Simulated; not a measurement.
**Ga2O3 (R-3c):V_Ga, thermodynamic levels from a 80-atom cell**

Aim: at which Fermi levels does V_Ga in Ga2O3 (R-3c) change its charge? The model is a cell of 80 host atoms with 1 Ga taken out.

Calculated with an electronic-structure code; place-levels on PBEsol runs: charge-transition levels and formation energies with image-charge correction and potential alignment at the atomic sites; PAW set soft_1.

**1. Set-up**

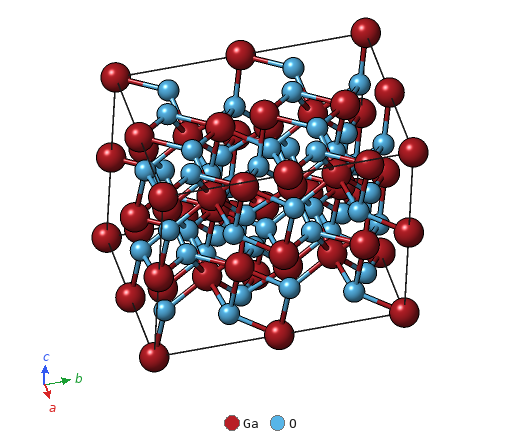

Start, viewed slightly off an axis; gallium red, oxygen blue. Bonds to atoms that aren't drawn are left out. Some periodic images of atoms are drawn too.

The cell holds 79 atoms: 31 Ga and 48 O. Its edges and angles: a = 10.665 Å, b = 10.665 Å, c = 10.665 Å, α = 55.9°, β = 55.9°, γ = 55.9°. It derives from Ga2O3 (space group R-3c). Nearest the centre at fractional (0.572, 0.572, 0.572): O57 at 1.93 Å, O35 at 1.93 Å, O66 at 1.93 Å, O68 at 2.08 Å, O39 at 2.08 Å, O60 at 2.08 Å, Ga73 at 2.84 Å, Ga11 at 2.95 Å.

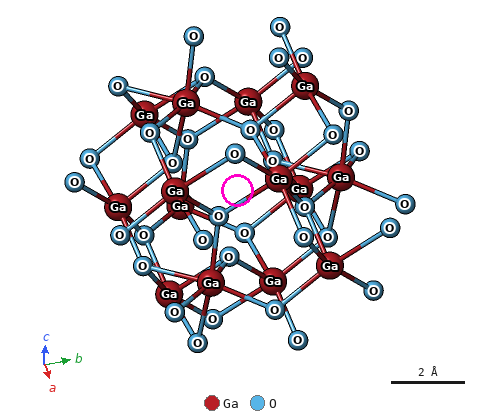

The atoms within 5 Å of the centre. A ring marks the centre wherever it is empty.

Coordinates:

```xyz
79
Lattice="5.0010 2.8873 8.9658 -5.0010 2.8873 8.9658 0.0000 -5.7747 8.9658" Properties=species:S:1:pos:R:3 pbc="T T T"
Ga    0.0000    0.0000   11.5084
Ga    0.0000    0.0000    8.6647
Ga    0.0000    0.0000    1.9403
Ga    0.0000    0.0000    4.7840
O     0.7571    1.5760    5.6036
O     0.9863   -1.4437    5.6036
O    -1.7434   -0.1323    5.6036
O    -0.7571   -1.5760    7.8451
O     1.7434    0.1323    7.8451
O    -0.9863    1.4437    7.8451
Ga    0.0000   -2.8873   15.9913
Ga    0.0000   -2.8873   13.1476
Ga    0.0000   -2.8873    6.4232
Ga    0.0000   -2.8873    9.2670
O     0.7571   -1.3114   10.0866
O     0.9863   -4.3310   10.0866
O    -1.7434   -3.0197   10.0866
O    -0.7571   -4.4633   12.3280
O     1.7434   -2.7550   12.3280
O    -0.9863   -1.4437   12.3280
Ga   -2.5005    1.4437   15.9913
Ga   -2.5005    1.4437   13.1476
Ga   -2.5005    1.4437    6.4232
Ga   -2.5005    1.4437    9.2670
O    -1.7434    3.0197   10.0866
O    -1.5142    0.0000   10.0866
O    -4.2439    1.3114   10.0866
O    -3.2576   -0.1323   12.3280
O    -0.7571    1.5760   12.3280
O    -3.4868    2.8873   12.3280
Ga   -2.5005   -1.4437   20.4742
Ga   -2.5005   -1.4437   17.6305
Ga   -2.5005   -1.4437   10.9061
Ga   -2.5005   -1.4437   13.7499
O    -1.7434    0.1323   14.5695
O    -1.5142   -2.8873   14.5695
O    -4.2439   -1.5760   14.5695
O    -3.2576   -3.0197   16.8109
O    -0.7571   -1.3114   16.8109
O    -3.4868    0.0000   16.8109
Ga    2.5005    1.4437   15.9913
Ga    2.5005    1.4437   13.1476
Ga    2.5005    1.4437    6.4232
Ga    2.5005    1.4437    9.2670
O     3.2576    3.0197   10.0866
O     3.4868    0.0000   10.0866
O     0.7571    1.3114   10.0866
O     1.7434   -0.1323   12.3280
O     4.2439    1.5760   12.3280
O     1.5142    2.8873   12.3280
Ga    2.5005   -1.4437   20.4742
Ga    2.5005   -1.4437   17.6305
Ga    2.5005   -1.4437   10.9061
Ga    2.5005   -1.4437   13.7499
O     3.2576    0.1323   14.5695
O     3.4868   -2.8873   14.5695
O     0.7571   -1.5760   14.5695
O     1.7434   -3.0197   16.8109
O     4.2439   -1.3114   16.8109
O     1.5142    0.0000   16.8109
Ga    0.0000    2.8873   20.4742
Ga    0.0000    2.8873   17.6305
Ga    0.0000    2.8873   10.9061
Ga    0.0000    2.8873   13.7499
O     0.7571    4.4633   14.5695
O     0.9863    1.4437   14.5695
O    -1.7434    2.7550   14.5695
O    -0.7571    1.3114   16.8109
O     1.7434    3.0197   16.8109
O    -0.9863    4.3310   16.8109
Ga    0.0000    0.0000   24.9572
Ga    0.0000    0.0000   22.1134
Ga    0.0000    0.0000   18.2328
O     0.7571    1.5760   19.0524
O     0.9863   -1.4437   19.0524
O    -1.7434   -0.1323   19.0524
O    -0.7571   -1.5760   21.2938
O     1.7434    0.1323   21.2938
O    -0.9863    1.4437   21.2938
```

The host's dielectric constants go in as inputs: (4.48, 4.48, 4.34) for the electrons alone, (13.08, 13.08, 18.82) with the ions, from a response run on this crystal (DFPT, PBEsol) at that run's own cell.

The cell's shortest repeat is 10.0 Å.

**2. The runs of each charge state**

Levels follow from differences of total energies between charge states, each relaxed by itself.

Random displacements of about 0.05 Å break the site symmetry at the start, so that the relaxation can reach a distorted minimum if there is one. Forces are taken at one point at (¼, ¼, ¼). The cell holds 3 electrons more than the neutral one, with a uniform background that keeps it neutral on the whole.

The sampling was tested on the host first: at the k-points planned (1x1x1 shifted 0.25 0.25 0.25) its energy lies 0.008 eV an atom from the dense-mesh value, under the bound of 0.02 eV set for this test; that bounds the host's error, not the defect's.

One state's input; the others differ in charge, spin, start and seed, and in occupations where the table says so.

The input, qm3.relax/input.yaml:

```yaml
crystal:
  lattice:
    - [2.50051634, 1.4436738, 4.48291352]
    - [-2.50051634, 1.4436738, 4.48291352]
    - [0.0, -2.88734754, 4.48291354]
  atoms:
    - { symbol: Ga, position: [0.85572467, 0.85572467, 0.85572467] }
    - { symbol: Ga, position: [0.64427533, 0.64427533, 0.64427533] }
    - { symbol: Ga, position: [0.14427533, 0.14427533, 0.14427533] }
    - { symbol: Ga, position: [0.35572467, 0.35572467, 0.35572467] }
    - { symbol: O, position: [0.75, 0.4472156, 0.0527844] }
    - { symbol: O, position: [0.4472156, 0.0527844, 0.75] }
    - { symbol: O, position: [0.0527844, 0.75, 0.4472156] }
    - { symbol: O, position: [0.25, 0.5527844, 0.9472156] }
    - { symbol: O, position: [0.9472156, 0.25, 0.5527844] }
    - { symbol: O, position: [0.5527844, 0.9472156, 0.25] }
  supercell: [2, 2, 2]
  defects: [{ vacancy: 72 }]
total_charge: -3
basis:
  ecutwfc: 420
  xc_grid: 2
hamiltonian:
  xc: pbesol
  pseudopotentials: { kind: paw, paw: { folder: soft_1 }, xc_functional: pbe }
kpoints:
  mp_grid: { grid: [1, 1, 1], shift: [0.25, 0.25, 0.25] }
scf:
  occupations: { method: fixed }
  max_iter: 60
output:
  forces: true
  charged_corrections:
    epsilon: [4.48, 4.48, 4.34]
    static_epsilon: [13.08, 13.08, 18.82]
relax:
  f_tol: 0.02
  max_steps: 80
  random_displacement: { amplitude: 0.05, seed: 4983 }
checkpoint:
  write: "../qm3.relax.run"
  compress: false
  write_wavefunctions: true
  write_every: 100000
```

The run is started by

```bash
$ dft run input.yaml --threads 8 --pin off --max-ram 15073MiB --backend cpu --events-out ev --progress --plain --runs-dir out
```

Defect states can disperse in a cell of this size, so the energy is taken again at a 2×2×2 shifted mesh, on the relaxed structure.

The run of this state that the levels use, under PBEsol:

The input, qm3.point/input.yaml:

```yaml
crystal:
  checkpoint: "../qm3.relax.run"
  host: checkpoint
total_charge: -3
basis:
  ecutwfc: 420
  xc_grid: 2
hamiltonian:
  xc: pbesol
  pseudopotentials: { kind: paw, paw: { folder: soft_1 }, xc_functional: pbe }
kpoints:
  mp_grid: { grid: [2, 2, 2], shift: [0.5, 0.5, 0.5] }
scf:
  occupations: { method: fermi_dirac, width: 0.01 }
  max_iter: 60
output:
  forces: true
  eigenvalues: true
  charged_corrections:
    epsilon: [4.48, 4.48, 4.34]
    static_epsilon: [13.08, 13.08, 18.82]
    defect_position: [0.572138, 0.572138, 0.572138]
  eigenstates: { localisation: true }
  populations: true
checkpoint:
  read: "../qm3.relax.run"
  write: "../qm3.point.run"
  compress: false
  write_wavefunctions: false
  write_every: 100000
```

Relaxations under PBEsol at one point at (¼, ¼, ¼); times on 8 threads of Arm Neoverse V1, shared host:

| charge | moment (μB) | occupations | outcome | steps | largest displacement against the far atoms (Å) | time |
| --- | --- | --- | --- | --- | --- | --- |
| −3 | 0 | fixed | converged | 6 | 0.23 | 70 s |
| −2 | 1 | fixed | converged | 6 | 0.21 | 3.8 min |
| −1 | 0 | fixed | converged | 5 | 0.16 | 1.8 min |
| −1 | 2 | fixed | converged | 8 | 0.20 | 4.9 min |
| 0 | 1 | fixed | converged | 8 | 0.20 | 5.4 min |
| 0 | 3 | fixed | converged | 7 | 0.17 | 5.1 min |
| +1 | 0 | fixed | converged | 6 | 0.19 | 2.1 min |
| +1 | 2 | fixed | converged | 8 | 0.20 | 4.7 min |

Single points under PBEsol at a 2×2×2 shifted mesh; times on 8 threads of Arm Neoverse V1, shared host:

| charge | moment (μB) | occupations | outcome | time |
| --- | --- | --- | --- | --- |
| −3 | 0 | fermi-dirac | converged | 75 s |
| −2 | 1 | fermi-dirac | converged | 3.6 min |
| −1 | 0 | fermi-dirac | converged | 1.7 min |
| −1 | 2 | fermi-dirac | converged | 4.3 min |
| 0 | 1 | fermi-dirac | converged | 4.5 min |
| 0 | 3 | fermi-dirac | converged | 4.7 min |
| +1 | 0 | fermi-dirac | converged | 94 s |
| +1 | 2 | fermi-dirac | converged | 4.3 min |

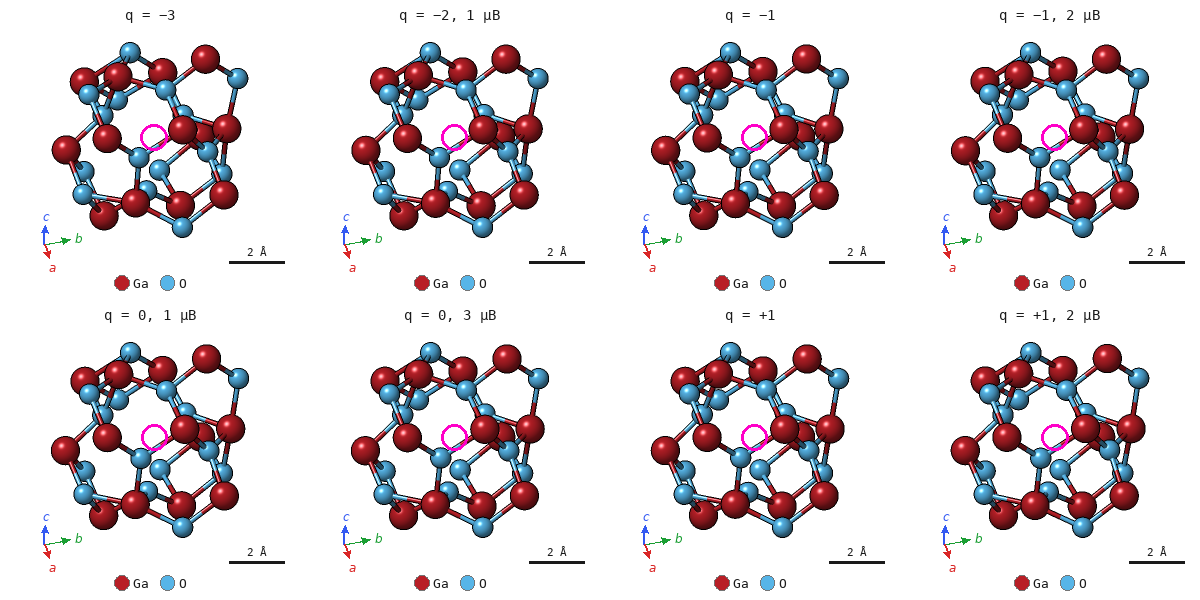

The structures near the centre after relaxation with PBEsol, by charge. A ring marks the centre wherever it is empty.

Distances (Å) from the ideal centre to the nearest atoms after relaxation with PBEsol:

| charge | moment (μB) | 1. | 2. | 3. | 4. | 5. | 6. |
| --- | --- | --- | --- | --- | --- | --- | --- |
| −3 | 0 | O 2.06 | O 2.06 | O 2.06 | O 2.22 | O 2.22 | O 2.22 |
| −2 | 1 | O 2.08 | O 2.08 | O 2.08 | O 2.21 | O 2.21 | O 2.21 |
| −1 | 0 | O 2.08 | O 2.09 | O 2.09 | O 2.22 | O 2.22 | O 2.22 |
| −1 | 2 | O 2.09 | O 2.10 | O 2.11 | O 2.20 | O 2.21 | O 2.21 |
| 0 | 1 | O 2.08 | O 2.08 | O 2.13 | O 2.18 | O 2.24 | O 2.25 |
| 0 | 3 | O 2.09 | O 2.09 | O 2.10 | O 2.22 | O 2.23 | O 2.23 |
| +1 | 0 | O 2.11 | O 2.11 | O 2.11 | O 2.23 | O 2.24 | O 2.24 |
| +1 | 2 | O 2.08 | O 2.10 | O 2.12 | O 2.21 | O 2.24 | O 2.25 |

(Part 1 of 3 ends here.)

[Logs are printed without paths, hosts, clocks, repeated set-up lines and the standing remarks that a program may print on its own settings, such as how far it seeks lower states.]

[Hosts, paths, dates, database ids (printed as entryN), source tags and the programs' standing remarks are cut or masked in the printed files.]

[Where a table of states has a column of steps, it counts the stored structures, which are thinned; the runs took as many ionic steps or more.]

[A defect's name tells the site on which it was built; relaxed atoms can leave that site.]

[For some hosts the program warned that the k-mesh of the response run may be too coarse for force constants and the static dielectric constant; such warnings are not shown here.]
